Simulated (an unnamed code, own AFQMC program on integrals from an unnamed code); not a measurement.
# CH₅Al (singlet): AFQMC on the coupled-cluster ladder at scale of all distances = 1.482, 6-31G

Aim: compute CH₅Al (singlet) with auxiliary-field quantum Monte Carlo on the same integrals as coupled cluster, and set the energies side by side.

Program: unnamed code, Gaussian basis, and an in-house AFQMC program on its integrals; all values are calculated. Level of theory: 6-31G, frozen cores. These are calculated values, not measurements.

The runs, in order: PBE (unrestricted); r2SCAN (unrestricted); PBE0 (unrestricted); B3LYP (unrestricted); wB97M-V (unrestricted); B2PLYP (unrestricted); CCSD(T) on RHF; CCSDT(Q) on RHF; Phaseless AFQMC, CISD trial on RHF; Phaseless AFQMC, single-determinant trial on RHF; Phaseless AFQMC, first-order trial on RHF; Phaseless AFQMC, single-determinant trial on RHF; UHF; CCSD(T) on UHF; CCSDT(Q) on UHF; Phaseless AFQMC, CISD trial on UHF; Phaseless AFQMC, single-determinant trial on UHF; Phaseless AFQMC, first-order trial on UHF; Phaseless AFQMC, single-determinant trial on UHF; Phaseless AFQMC, CID trial on UHF.

6 further runs of the same task are left out: 6 that didn't finish.

## 1. The system

The geometry derives from a PBE0/def2-TZVP stationary point (not a proven minimum). All distances are scaled together.

7 atoms, charge 0, spin multiplicity 1.

Atoms are counted from 1 here; the program's logs count them from 0.

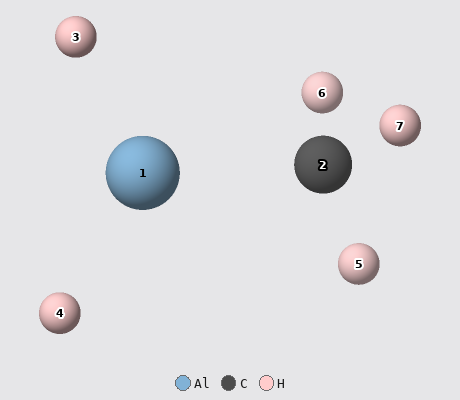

The geometry (aluminium light blue, carbon dark grey, hydrogen pink); atoms are numbered from 1 in the order of the file.

## 2. PBE (unrestricted)

in.yaml reads:

```yaml
crystal:
  periodic: [false, false, false]
  atoms:
    - {symbol: Al, position_ang: [0.000000, 0.000255, 0.973075]}
    - {symbol: C, position_ang: [0.000000, -0.009827, -1.918033]}
    - {symbol: H, position_ang: [0.000000, 2.051191, 2.135467]}
    - {symbol: H, position_ang: [0.000000, -2.004626, 2.212319]}
    - {symbol: H, position_ang: [0.000000, -1.497618, -2.554701]}
    - {symbol: H, position_ang: [-1.296663, 0.780670, -2.492945]}
    - {symbol: H, position_ang: [1.296663, 0.780670, -2.492945]}
basis:
  gaussian: {orbitals: 6-31G}
magnetization: {spin_polarized: true, initial_magnetization: 0}
hamiltonian: {xc: {name: PBE}}
output: {orbitals: {seedname: orbitals}}
```

Launch:

```console
$ dft run in.yaml --threads 1 --pin off --events-out ev --progress --plain --max-ram 1382MiB
```

Log, shortened:

```text
Functional definition: PBE
  name "PBE"
  cite "Perdew, Burke & Ernzerhof, Phys. Rev. Lett. 77, 3865 (1996) doi:10.1103/PhysRevLett.77.3865"
  parent pbe
[...]
425 factors; integrals over basis functions are off by at most 3.1e-4 eV
[...]
mean field -7698.27215629 eV, -282.9062836674 hartree, gradient 4.4e-6 eV, S^2 0.000000; 3 other end points of the search recorded, 0 dependent functions left out
reference -7698.27220093 eV, -282.9062853078 hartree; 12, 12 occupied and 20, 20 virtual orbitals, 425 factors
Total energy: -7698.27220093 eV, -282.9062853078 hartree
```

Run time: 1.6 s. Hardware: 1 thread of Arm Neoverse V2, shared host.

From the report: ⟨S²⟩ of the determinant 0.000 (pure singlet: 0.00).

## 3. r2SCAN (unrestricted)

in.yaml: that of step 2 with these lines changed.

```diff
@@ -13,3 +13,2 @@
 magnetization: {spin_polarized: true, initial_magnetization: 0}
-hamiltonian: {xc: {name: PBE}}
-output: {orbitals: {seedname: orbitals}}
+hamiltonian: {xc: {name: r2SCAN}}
```

The command is unchanged.

Log, shortened:

```text
Functional definition: r2SCAN
  name "r2SCAN"
  cite "Furness, Kaplan, Ning, Perdew & Sun, J. Phys. Chem. Lett. 11, 8208 (2020) doi:10.1021/acs.jpclett.0c02405"
  cite "Furness, Kaplan, Ning, Perdew & Sun, J. Phys. Chem. Lett. 11, 9248 (2020) doi:10.1021/acs.jpclett.0c03077"
  parent r2scan
[...]
425 factors; integrals over basis functions are off by at most 3.1e-4 eV
[...]
mean field -7701.55824430 eV, -283.0270451745 hartree, gradient 1.8e-6 eV, S^2 0.000000; 2 other end points of the search recorded, 0 dependent functions left out
reference -7701.55826009 eV, -283.0270457545 hartree; 12, 12 occupied and 20, 20 virtual orbitals, 425 factors
Total energy: -7701.55826009 eV, -283.0270457545 hartree
```

It took 4.4 s on 1 thread of Arm Neoverse V2, shared host.

From the report: ⟨S²⟩ of the determinant 0.000 (pure singlet: 0.00).

## 4. PBE0 (unrestricted)

in.yaml: that of step 3 with these lines changed.

```diff
@@ -13,2 +13,3 @@
 magnetization: {spin_polarized: true, initial_magnetization: 0}
-hamiltonian: {xc: {name: r2SCAN}}
+hamiltonian: {xc: {name: PBE0}}
+output: {orbitals: {seedname: orbitals}}
```

The command is unchanged.

Log, shortened:

```text
Functional definition: PBE0
  name "PBE0"
  cite "Adamo & Barone, J. Chem. Phys. 110, 6158 (1999) doi:10.1063/1.478522"
  cite "Perdew, Burke & Ernzerhof, Phys. Rev. Lett. 77, 3865 (1996) doi:10.1103/PhysRevLett.77.3865"
  parent pbe
[...]
425 factors; integrals over basis functions are off by at most 3.1e-4 eV
[...]
mean field -7698.13945010 eV, -282.9014068048 hartree, gradient 5.8e-6 eV, S^2 0.026665; 5 other end points of the search recorded, 0 dependent functions left out
reference -7698.13948353 eV, -282.9014080333 hartree; 12, 12 occupied and 20, 20 virtual orbitals, 425 factors
Total energy: -7698.13948353 eV, -282.9014080333 hartree
```

Wall time 3.2 s (1 thread of Arm Neoverse V2, shared host).

From the report: ⟨S²⟩ of the determinant 0.027 (pure singlet: 0.00).

## 5. B3LYP (unrestricted)

in.yaml: that of step 4 with these lines changed.

```diff
@@ -13,3 +13,2 @@
 magnetization: {spin_polarized: true, initial_magnetization: 0}
-hamiltonian: {xc: {name: PBE0}}
-output: {orbitals: {seedname: orbitals}}
+hamiltonian: {xc: {name: B3LYP}}
```

Launched as before.

Log, shortened:

```text
Functional definition: B3LYP
  name "B3LYP"
  cite "Stephens, Devlin, Chabalowski & Frisch, J. Phys. Chem. 98, 11623 (1994) doi:10.1021/j100096a001"
  cite "Becke, Phys. Rev. A 38, 3098 (1988) doi:10.1103/PhysRevA.38.3098"
  cite "Lee, Yang & Parr, Phys. Rev. B 37, 785 (1988) doi:10.1103/PhysRevB.37.785"
  cite "Vosko, Wilk & Nusair, Can. J. Phys. 58, 1200 (1980) doi:10.1139/p80-159"
[...]
425 factors; integrals over basis functions are off by at most 3.1e-4 eV
[...]
mean field -7703.91619977 eV, -283.1136984398 hartree, gradient 5.0e-6 eV, S^2 0.000000; 2 other end points of the search recorded, 0 dependent functions left out
reference -7703.91648840 eV, -283.1137090466 hartree; 12, 12 occupied and 20, 20 virtual orbitals, 425 factors
Total energy: -7703.91648840 eV, -283.1137090466 hartree
```

It took 2.4 s on 1 thread of Arm Neoverse V2, shared host.

From the report: ⟨S²⟩ of the determinant 0.000 (pure singlet: 0.00).

## 6. wB97M-V (unrestricted)

in.yaml: that of step 5 with these lines changed.

```diff
@@ -13,2 +13,3 @@
 magnetization: {spin_polarized: true, initial_magnetization: 0}
-hamiltonian: {xc: {name: B3LYP}}
+hamiltonian: {xc: {name: wB97M-V}}
+output: {orbitals: {seedname: orbitals}}
```

The command is unchanged.

Log, shortened:

```text
Functional definition: wB97M-V
  name "wB97M-V"
  cite "Mardirossian & Head-Gordon, J. Chem. Phys. 144, 214110 (2016) doi:10.1063/1.4952647"
  cite "Becke, J. Chem. Phys. 107, 8554 (1997) doi:10.1063/1.475007"
  cite "Vydrov & Van Voorhis, J. Chem. Phys. 133, 244103 (2010) doi:10.1063/1.3521275"
  # Of w^i u^j: cxij and so on, Table III.
[...]
  gx(w, u) = 1 - cx + cx01*u + cx10*w
[...]
425 factors; integrals over basis functions are off by at most 3.1e-4 eV
173 factors; integrals over basis functions are off by at most 1.3e-5 eV
[...]
mean field -7700.86780796 eV, -283.0016721068 hartree, gradient 1.0e-5 eV, S^2 0.088781; 5 other end points of the search recorded, 0 dependent functions left out
reference -7700.86785971 eV, -283.0016740087 hartree; 12, 12 occupied and 20, 20 virtual orbitals, 425 factors
Total energy: -7700.86785971 eV, -283.0016740087 hartree
```

It took 18 s on 1 thread of Arm Neoverse V2, shared host.

From the report: ⟨S²⟩ of the determinant 0.089 (pure singlet: 0.00).

## 7. B2PLYP (unrestricted)

in.yaml: that of step 6 with these lines changed.

```diff
@@ -13,3 +13,3 @@
 magnetization: {spin_polarized: true, initial_magnetization: 0}
-hamiltonian: {xc: {name: wB97M-V}}
-output: {orbitals: {seedname: orbitals}}
+hamiltonian: {xc: {name: B2PLYP}}
+correlation: {electrons: outside_noble_gas}
```

The command is unchanged.

Log, shortened:

```text
Functional definition: B2PLYP
  name "B2PLYP"
  cite "Grimme, J. Chem. Phys. 124, 034108 (2006) doi:10.1063/1.2148954"
  cite "Becke, Phys. Rev. A 38, 3098 (1988) doi:10.1103/PhysRevA.38.3098"
  cite "Lee, Yang & Parr, Phys. Rev. B 37, 785 (1988) doi:10.1103/PhysRevB.37.785"
[...]
425 factors; integrals over basis functions are off by at most 3.1e-4 eV
[...]
mean field -7695.36867152 eV, -282.7995825701 hartree, gradient 3.1e-6 eV, S^2 0.621510; 10 other end points of the search recorded, 0 dependent functions left out
6 core orbitals not correlated: weight in the atoms' cores, before any rotation towards them, 1.000 or more for the frozen orbitals, at most 0.000 for the correlated occupied ones
reference -7695.36885393 eV, -282.7995892737 hartree; 6, 6 occupied and 20, 20 virtual orbitals, 425 factors
second order -6.36337988 eV of doubles, -0.00000000 eV of singles
Total energy: -7697.08696650 eV, -282.8627287460 hartree
```

Wall time 6 s (1 thread of Arm Neoverse V2, shared host).

From the report: ⟨S²⟩ of the determinant 0.622 (pure singlet: 0.00). The determinant is far from a pure spin state, so its energy mixes those of several spin states (harmless only where they are near-degenerate, as at dissociation).

## 8. CCSD(T) on RHF

in.yaml: that of step 7 with these lines changed.

```diff
@@ -12,4 +12,3 @@
   gaussian: {orbitals: 6-31G}
-magnetization: {spin_polarized: true, initial_magnetization: 0}
-hamiltonian: {xc: {name: B2PLYP}}
-correlation: {electrons: outside_noble_gas}
+magnetization: {spin_polarized: false}
+correlation: {method: ccsd_t, electrons: outside_noble_gas, hamiltonian_folder: ham}
```

Launched as before.

Log, shortened:

```text
Functional definition: HF
  name "HF"
  cite "Fock, Z. Phys. 61, 126 (1930) doi:10.1007/BF01340294"
  parent pbe
[...]
425 factors; integrals over basis functions are off by at most 3.1e-4 eV
[...]
mean field -7677.94957995 eV, -282.1594427619 hartree, gradient 1.1e-6 eV, S^2 0.000000; 0 other end points of the search recorded, 0 dependent functions left out; unrestricted orbitals would lower it
[...]
reference -7677.94957995 eV, -282.1594427619 hartree; 6, 6 occupied and 20, 20 virtual orbitals, 425 factors
second order -5.40701712 eV of doubles, -0.00000000 eV of singles
cycle   1  -6.07686841 eV  change   -6.7e-1 eV  update   1.5e-1
[...]
cycle  15  -7.09385213 eV  change   -6.8e-7 eV  update   2.1e-6
perturbative correction -0.39395394 eV, -0.0144775404 hartree
Total energy: -7685.43738602 eV, -282.4346145597 hartree
```

Run time: 0.36 s. Hardware: 1 thread of Arm Neoverse V2, shared host.

From the report: correlation -7.4878 eV; T1 0.026; largest double amplitude 0.18.

This run also writes the integrals to the folder ham.

## 9. CCSDT(Q) on RHF

in.yaml: that of step 8 with these lines changed.

```diff
@@ -13,2 +13,2 @@
 magnetization: {spin_polarized: false}
-correlation: {method: ccsd_t, electrons: outside_noble_gas, hamiltonian_folder: ham}
+correlation: {method: ccsdt_q, electrons: outside_noble_gas}
```

The command is unchanged.

Log, shortened:

```text
Functional definition: HF
  name "HF"
  cite "Fock, Z. Phys. 61, 126 (1930) doi:10.1007/BF01340294"
  parent pbe
[...]
732 factors; integrals over basis functions are off by at most 1.4e-7 eV
[...]
mean field -7677.94965092 eV, -282.1594453702 hartree, gradient 1.0e-6 eV, S^2 0.000000; 0 other end points of the search recorded, 0 dependent functions left out; unrestricted orbitals would lower it
[...]
reference -7677.94965092 eV, -282.1594453702 hartree; 6, 6 occupied and 20, 20 virtual orbitals, 732 factors
second order -5.40711417 eV of doubles, -0.00000000 eV of singles
cycle   1  -6.07689542 eV  change   -6.7e-1 eV  update   1.6e-1
[...]
cycle  20  -7.55889068 eV  change    5.0e-7 eV  update   6.2e-7
perturbative correction -0.02899104 eV, -0.0010654010 hartree
Total energy: -7685.53753264 eV, -282.4382948801 hartree
```

It took 1.9 s on 1 thread of Arm Neoverse V2, shared host.

From the report: correlation -7.5879 eV; T1 0.028; largest double amplitude 0.21.

## 10. Phaseless AFQMC, CISD trial on RHF

It reads the integrals that the CCSD(T) run on this determinant wrote.

Launch:

```console
$ afqmc ham --method phaseless --trial cisd --walkers 60 --populations 1 --least-time 40 --time-step 0.005 --steps-per-block 50 --equilibration-blocks 40 --max-blocks 300 --target-error 0.00084 --factor-cut 1e-05 --seed 909 --release-times 0.24,0.51,0.99,1.62,2.4 --release-step 0.03 --release-every 4 --taylor-order 6
```

Log:

```text
orbitals 26  electrons 6 6  factors 168 of 425
reference energy -282.15944276 Eh
CCSD correlation -0.26069417 Eh in 16 cycles, weight of the determinant in the CISD state 0.7311
energy of the start -282.420137 Eh
 block  time / (1/Eh)  mean weight  energy / Eh
     1     0.250  0.9996  -282.412480
     2     0.500  1.0006  -282.411217
     3     0.750  0.9985  -282.412339
     4     1.000  0.9992  -282.411952
     5     1.250  1.0006  -282.416417
     6     1.500  1.0021  -282.418100
     7     1.750  1.0013  -282.417597
     8     2.000  1.0009  -282.416172
     9     2.250  0.9997  -282.417855
    10     2.500  1.0006  -282.414469
    17     4.250  1.0012  -282.429462
    25     6.250  1.0006  -282.447243
    33     8.250  0.9999  -282.425481
    41    10.250  0.9993  -282.431716
    49    12.250  1.0005  -282.436169
    57    14.250  0.9992  -282.429670
    65    16.250  0.9983  -282.419075
    73    18.250  0.9990  -282.431649
    81    20.250  1.0012  -282.429976
    89    22.250  0.9992  -282.457186
    97    24.250  1.0002  -282.428016
   105    26.250  0.9989  -282.427791
   113    28.250  1.0007  -282.425180
   121    30.250  0.9993  -282.420052
   129    32.250  1.0002  -282.420350
   137    34.250  0.9998  -282.432657
   145    36.250  1.0005  -282.451470
   153    38.250  0.9983  -282.460531
   161    40.250  1.0013  -282.427021
   169    42.250  1.0002  -282.430202
   177    44.250  0.9996  -282.422561
   185    46.250  1.0005  -282.416201
   193    48.250  1.0006  -282.455023
   201    50.250  0.9998  -282.465672
   209    52.250  0.9996  -282.438136
   217    54.250  0.9993  -282.429221
   225    56.250  1.0011  -282.423861
   233    58.250  0.9980  -282.429341
   241    60.250  1.0006  -282.429376
   249    62.250  1.0025  -282.452609
   257    64.250  0.9989  -282.432570
   265    66.250  0.9998  -282.434271
   273    68.250  1.0002  -282.416124
   281    70.250  1.0011  -282.432882
   289    72.250  1.0012  -282.449547
   297    74.250  0.9977  -282.424375
   305    76.250  0.9994  -282.421575
   313    78.250  1.0003  -282.439806
   321    80.250  1.0002  -282.414003
   329    82.250  0.9982  -282.423150
   337    84.250  1.0001  -282.461795
blocks merged  error / Eh  count
     1  0.000735  300
     2  0.000939  150
     4  0.001163  75
     8  0.001449  37
    16  0.001437  18
    32  0.001012  9
released: time / (1/Eh)  energy / Eh  error  mean overlap
  0.24  -282.433530  0.001685  1.0057
  0.51  -282.433291  0.001377  1.0112
  0.99  -282.435546  0.001154  1.0178
  1.62  -282.435898  0.001233  1.0381
  2.40  -282.436599  0.001681  1.0393
energy -282.433864 +/- 0.001449 Eh
```

Energy -7685.4170 ± 0.0394 eV. Caveats: constraint bias not in the error; error above the target.

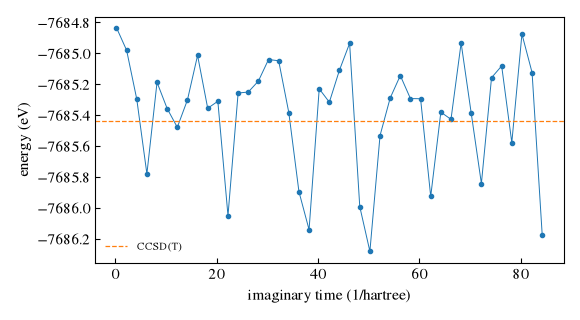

Block energies along the walk.

[end of part 1 of 3]
